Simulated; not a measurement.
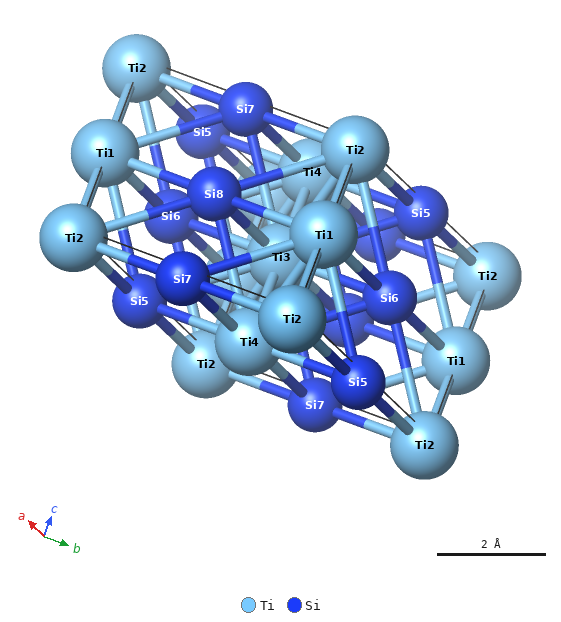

Fig. 1: The structure as given in the input (ball-and-stick view of the cell of the calculation, seen at an oblique angle; atoms are numbered from 1 in the order of the input). An atom can appear more than once, as a periodic image.

Single-point calculation, with input and output: TiSi

- system: TiSi (8 atoms in the cell)
- method: DFT r2SCAN, scalar-relativistic, plane waves, PAW, no spin polarisation

The structure derives from a Materials Project entry. It belongs to a series of runs on one base structure; here: the relaxed cell repeated 4 times. Figures and captions count atoms from 1; the log counts them from 0 in places.

## Output
```
Engine: dft, x86_64-unknown-linux-gnu
Pseudopotentials: kind: paw
Pseudopotential: Ti, paw, valence charge 12, recommended cutoff 500 eV (meta_gga), Ti.paw
Pseudopotential: Si, paw, valence charge 4, recommended cutoff 500 eV (meta_gga), Si.paw
Functional definition: r2SCAN
  parameter k0 = 0.174
  parameter k1 = 0.065
  parameter a1 = 4.9479
  exchange = r2scan_x(k0 = k0, k1 = k1, a1 = a1)
  correlation = r2scan_c
Crystal: 8 atoms, lattice volume = 115.044 Å³
Basis set: ecut = 500 eV, 2927 PW (Γ), exchange–correlation on 160×160×180 points (64 copies of the dense FFT grid, shifted against one another)
Bands: 40, of which v1, the nominal top of the filled ones, is band 32 counted from 1 (31 counted from 0)
Symmetry: 16 space group operations
Space group: Amm2 (ITA 38), of the structure as read, at distance tolerance 4.9e-5 Å
k-points: 95 of 512 (time reversal used)
Non-local potential: Ti, projectors of the file, l = 0: 3, l = 1: 2, l = 2: 3, l = 3: 1
Non-local potential: Si, projectors of the file, l = 0: 2, l = 1: 2, l = 2: 2
PAW form: soft (Blöchl's): semilocal exchange-correlation on the pseudo side does not see the compensation charge
PAW frozen core: Ti, regenerated for the run's functional (the file was generated under x = pbe(κ = 0.804, μ = 0.2195149727645171), c = pbe(β = 0.06672455060314922))
PAW frozen core: Si, regenerated for the run's functional (the file was generated under x = pbe(κ = 0.804, μ = 0.2195149727645171), c = pbe(β = 0.06672455060314922))
PAW one-centre angular grid: Ti, 590 points (default); XC on 160 Gauss nodes
PAW one-centre angular grid: Si, 302 points (default); XC on 160 Gauss nodes
Initial density: superposition of atomic densities (neutral atoms: chi_scale 0, normalization atom), corrected by the library's trained network
Initial wavefunctions: pseudopotential atomic-orbital guess
Functional: x = r2scan, c = r2scan; τ floored in thin density (d = 2e-4 eV/Å³)
SCF iter   1: F=—  HF=-12577.890311 eV  |F-HF|=—  |Δ(HF+E_count)|=         —  Δρ=1.31e-2  dr2=1.81e-1  dr2_τ=9.20e-2  ethr=1.77e-3  ⟨swp⟩=5.7  Hψ=15680  notcnv=0
preconditioner: auto → Kerker (q_TF=auto, 2.474 Å⁻¹)  [metal: Δε(μ)=0.002 eV  Ē_g=5.751 eV  σ=0.150 eV  W_gap=0.01  n_scr=26 (ndim 8)  ℏωp=19.6 eV  f_vac=0.000  D(μ)=4.50/eV (n_scr^D=34)]
SCF iter   2: F=—  HF=-12578.057208 eV  |F-HF|=—  |Δ(HF+E_count)|=   1.67e-1  Δρ=4.39e-3  dr2=1.44e-2  dr2_τ=2.58e-3  ethr=2.83e-4  ⟨swp⟩=2.1  Hψ=7853  notcnv=0  defer=139
SCF iter   3: F=—  HF=-12578.059564 eV  |F-HF|=—  |Δ(HF+E_count)|=   2.36e-3  Δρ=2.50e-3  dr2=5.08e-3  dr2_τ=2.16e-4  ethr=2.25e-5  ⟨swp⟩=1.0  Hψ=3661  notcnv=0  defer=139
SCF iter   4: F=—  HF=-12578.060749 eV  |F-HF|=—  |Δ(HF+E_count)|=   1.19e-3  Δρ=3.49e-4  dr2=1.19e-4  dr2_τ=2.94e-6  ethr=7.93e-6  ⟨swp⟩=2.5  Hψ=5997  notcnv=0  defer=139
SCF iter   5: F=—  HF=-12578.060766 eV  |F-HF|=—  |Δ(HF+E_count)|=   1.70e-5  Δρ=6.77e-5  dr2=5.79e-6  dr2_τ=2.30e-7  ethr=1.85e-7  ⟨swp⟩=2.1  Hψ=5095  notcnv=0  defer=139
SCF iter   6: F=—  HF=-12578.060768 eV  |F-HF|=—  |Δ(HF+E_count)|=   1.25e-6  Δρ=1.58e-5  dr2=3.37e-7  dr2_τ=1.31e-8  ethr=9.04e-9  ⟨swp⟩=2.9  Hψ=7031  notcnv=0  defer=139
SCF iter   7: F=-12578.060768 eV  HF=-12578.060768 eV  |F-HF|=3.74e-9  |Δ(HF+E_count)|=   3.38e-8  Δρ=3.42e-6  dr2=1.14e-8  dr2_τ=8.23e-10  ethr=1.56e-10  ⟨swp⟩=12.7  Hψ=24373  notcnv=0
SCF 1 converged in 7 iterations: F = -12578.060768 eV  dr2 = 1.14e-8
  greatest PAW one-centre occupation: 1.002 electrons in one spin orbital (limit 2), on the Ti atom at site 3 (counted from 0), in its partial waves of l = 1
```

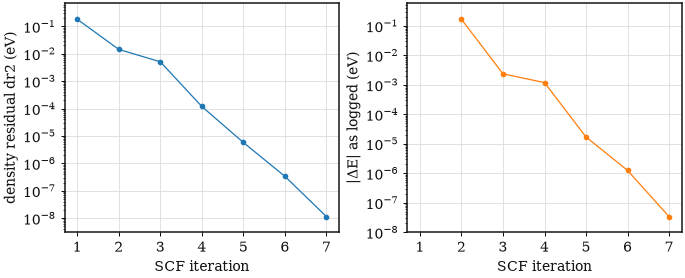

Fig. 2: Convergence of the self-consistent field: density residual dr2 and size of the energy change against the SCF iteration. The residual falls at every step.

```
SCF converged after 7 iterations
Free energy (F): -12578.060768 eV
Harris-Foulkes:  -12578.060768 eV  (|F-HF|=3.74e-9)
Internal energy: -12578.008057 eV  (E = F + TS)
E sigma→0 (E₀):  -12578.034412 eV
Entropy (-TS):   -0.052711 eV (-6.589 meV/atom)
Fermi energy:    13.739947 eV
--- Per-component energies (eV) ---
  E_band       = -553.205390
  E_kinetic    = 1271.078249
  E_local      = -3795.596858  (includes V_loc(G=0)·N_el)
  E_nonlocal   = 129.199268
  E_hartree    = 1638.060136
  E_xc         = -586.589952
  E_vxc        = -744.411477  (∫ρ·V_xc dr)
  E_paw        = -6307.443021  (= ΣΔE_a)
  E_vpaw       = -734.971531  (= ΣTr[D̂ρ^β])
  E_aug_tail   = 0.000413  (compensation charges beyond the density's cutoff)
  E_vtau       = 45.374544  (kinetic-family band-sum trace: ∫τ·v_τ [+ j·A + Jᵃ·Aᵃ] dr)
  E_ewald      = -4925.396731
  E_core_change = -1.319561  (= ΣΔE_core)
  E_smearing   = -0.052711  (= −TS)
  E_closure    = 0.000000  (closes the sum)
  Σ components = -12578.060768   (vs F -12578.060768, Δ=0.00e0)
--- Forces (eV/Å), atoms counted from 1 ---
  atom   1  Ti    -0.00000000    -0.00000000     0.00446390
  atom   2  Ti    -0.00000000    -0.00000000     0.00446390
  atom   3  Ti    -0.00000000    -0.00000000     0.00446390
  atom   4  Ti    -0.00000000     0.00000000     0.00446390
  atom   5  Si     0.00000000     0.00000000    -0.00446945
  atom   6  Si     0.00000000     0.00000000    -0.00446945
  atom   7  Si     0.00000000     0.00000000    -0.00446945
  atom   8  Si     0.00000000     0.00000000    -0.00446945
  max |Σ_I F_I| component: 2.22e-5 eV/Å
--- Stress (GPa, compression-positive) ---
        0.029357       0.000000       0.000000
        0.000000       0.017621      -0.000000
        0.000000      -0.000000       0.108678
  P = ⅓ Tr σ = 0.0519 GPa (0.519 kbar)
--- Band table (eV; the first three rows and the last of 95) ---
  k-point 0: bands = ["-45.3427", "-45.2581", "-45.2581", "-45.1827", "-20.8250", "-20.8250", "-20.7709", "-20.7136", "-20.6891", "-20.6629", "-20.6629", "-20.5581", "-20.2400", "-20.1417", "-20.1417", "-20.1399", "1.0951", "5.2799", "5.2799", "7.7138", "8.3289", "8.3289", "9.6776", "10.7520", "10.7520", "11.0682", "11.6397", "11.7945", "11.8322", "11.8322", "12.3290", "12.4133", "12.8340", "13.3289", "15.2249", "15.2249", "15.6160", "15.8205", "15.8205", "15.8822"]
  k-point 1: bands = ["-45.3366", "-45.2582", "-45.2582", "-45.1888", "-20.7994", "-20.7994", "-20.7491", "-20.7076", "-20.6725", "-20.6632", "-20.6632", "-20.5639", "-20.2576", "-20.1677", "-20.1677", "-20.1664", "1.2415", "5.1568", "5.1568", "7.0447", "8.6423", "8.6423", "9.9692", "10.3757", "10.3757", "11.1932", "11.6049", "11.8781", "12.2577", "12.2577", "12.3972", "12.6499", "12.9124", "13.4030", "15.2175", "15.2175", "15.5125", "15.6790", "15.6790", "15.8928"]
  k-point 2: bands = ["-45.3193", "-45.2584", "-45.2584", "-45.2062", "-20.7266", "-20.7266", "-20.6906", "-20.6863", "-20.6639", "-20.6639", "-20.6251", "-20.5806", "-20.3076", "-20.2416", "-20.2416", "-20.2407", "1.6749", "4.9143", "4.9143", "5.7808", "9.4351", "9.4351", "9.8489", "9.8489", "10.5156", "11.5201", "11.5414", "12.1116", "12.2599", "12.5675", "12.9163", "12.9163", "13.6185", "13.8175", "15.0357", "15.0357", "15.1923", "15.1923", "15.2266", "15.8719"]
  k-point 94: bands = ["-45.2612", "-45.2612", "-45.2602", "-45.2602", "-20.6716", "-20.6716", "-20.6309", "-20.6309", "-20.5205", "-20.5205", "-20.4671", "-20.4671", "-20.4651", "-20.4651", "-20.4584", "-20.4584", "3.9897", "3.9897", "4.2496", "4.2496", "8.7769", "8.7769", "11.2321", "11.2321", "11.2649", "11.2649", "11.3126", "11.3126", "11.6919", "11.6919", "14.4097", "14.4097", "14.4454", "14.4454", "14.7747", "14.7747", "15.2098", "15.2098", "15.2381", "15.2381"]
```

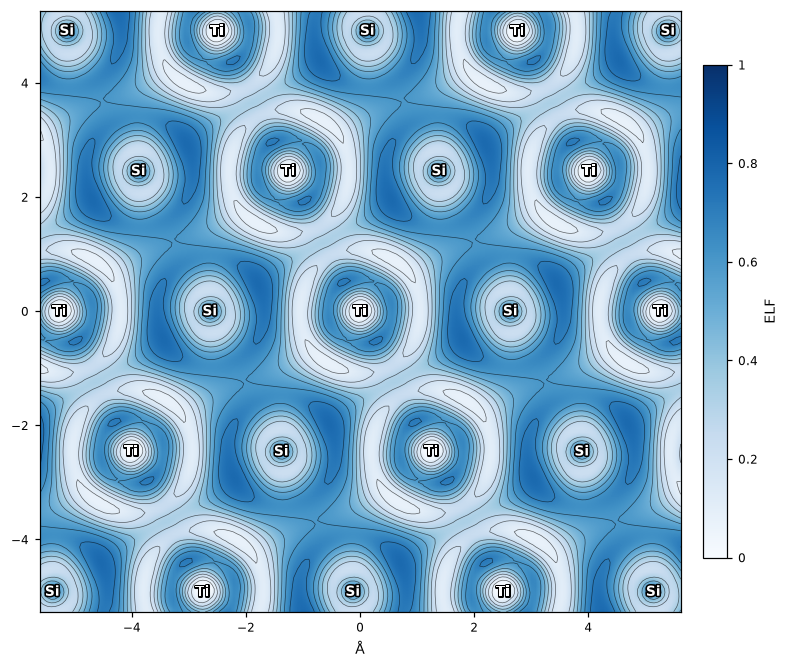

Fig. 3: Electron localisation function on the (100) plane of the calculation cell. Ti–Si (2.63 Å): the ELF is about 0.40 at the midpoint. Ti–Ti (2.76 Å): the ELF is about 0.35 at the midpoint; no shared electron pair. Ti–Si (2.82 Å): the ELF is about 0.35 at the midpoint. The strong features right at Ti lie inside the PAW spheres (semicore, d or f shells) and say nothing about bonding. Core electrons are frozen (PAW), so the fields are smoothed inside the atomic spheres.

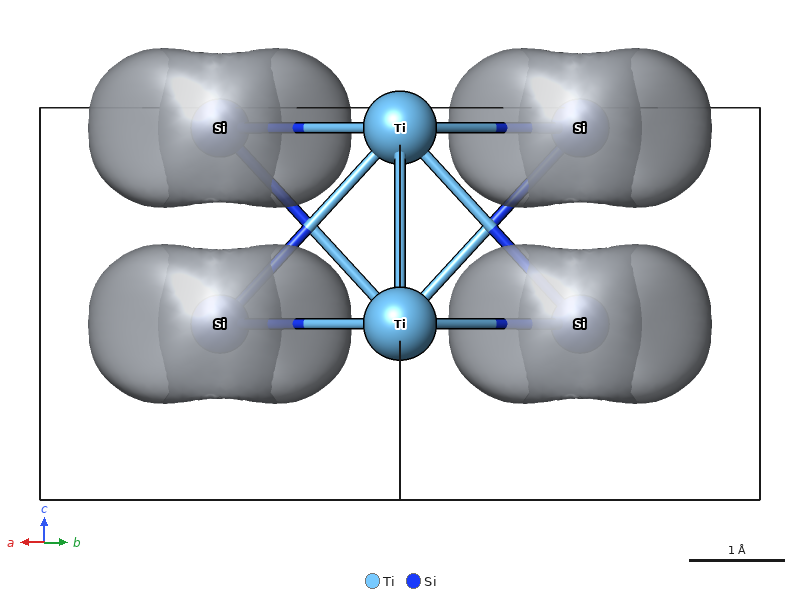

Fig. 4: Isosurface of the ELF at 0.65 (grey), seen along [110]. Core shells and regions of very low density are left out. Sticks mark near contacts. The outline is the calculation cell. Values along the shortest contacts: Ti–Si (2.63 Å): the ELF is about 0.40 at the midpoint. Ti–Ti (2.76 Å): the ELF is about 0.35 at the midpoint; no shared electron pair.

The run was set up as follows.

## The input
```yaml
crystal:
  lattice:
    - [3.8127853784, -3.6330788293, 0.0]
    - [-3.8127853784, -3.6330788293, 0.0]
    - [0.0, 3.6330788293, -4.1525737477]
  atoms:
    - { symbol: Ti, position: [0.9748387981, 0.9748387981, 0.4496775963] }
    - { symbol: Ti, position: [0.9748387981, 0.9748387981, 0.9496775963] }
    - { symbol: Ti, position: [0.4748387981, 0.4748387981, 0.4496775963] }
    - { symbol: Ti, position: [0.4748387981, 0.4748387981, 0.9496775963] }
    - { symbol: Si, position: [0.4744112019, 0.9744112019, 0.9488224037] }
    - { symbol: Si, position: [0.4744112019, 0.9744112019, 0.4488224037] }
    - { symbol: Si, position: [0.9744112019, 0.4744112019, 0.9488224037] }
    - { symbol: Si, position: [0.9744112019, 0.4744112019, 0.4488224037] }
basis:
  ecutwfc: 500
kpoints:
  mp_grid: { grid: [8, 8, 8] }
hamiltonian:
  xc: r2scan
scf:
  occupations: { method: gaussian, width: 0.15 }
output:
  forces: true
  stress: true
  eigenvalues: true
  write_density: true
  write_potential: true
  elf: true
  volumetric_format: npy
```

Launch command:
```bash
dft run input.yaml --threads 2 --pin off --max-ram 5120MiB --backend cpu --events-out ev --progress --plain --runs-dir out
```

## Summary

```json
{"quantity": "outcome", "value": "converged"}
{"quantity": "space group (tolerance 0.01 Å)", "value": "Cmmm (65)"}
{"quantity": "electrons treated", "value": "64"}
{"quantity": "free energy", "value": "−12578.0608 eV"}
{"quantity": "Fermi energy", "value": "13.740 eV"}
{"quantity": "gap on the k-point mesh", "value": "none (metallic)"}
{"quantity": "pressure", "value": "0.05 GPa"}
{"quantity": "largest force (length of the vector)", "value": "0.004 eV/Å"}
{"quantity": "hardware", "value": "2 threads of Intel Xeon @ 2.50GHz (Skylake/Cascade Lake), 32 GiB of memory available, shared host"}
{"quantity": "wall time", "value": "42 s (CPU time 82 s)"}
{"quantity": "peak memory", "value": "0.92 GiB"}
```
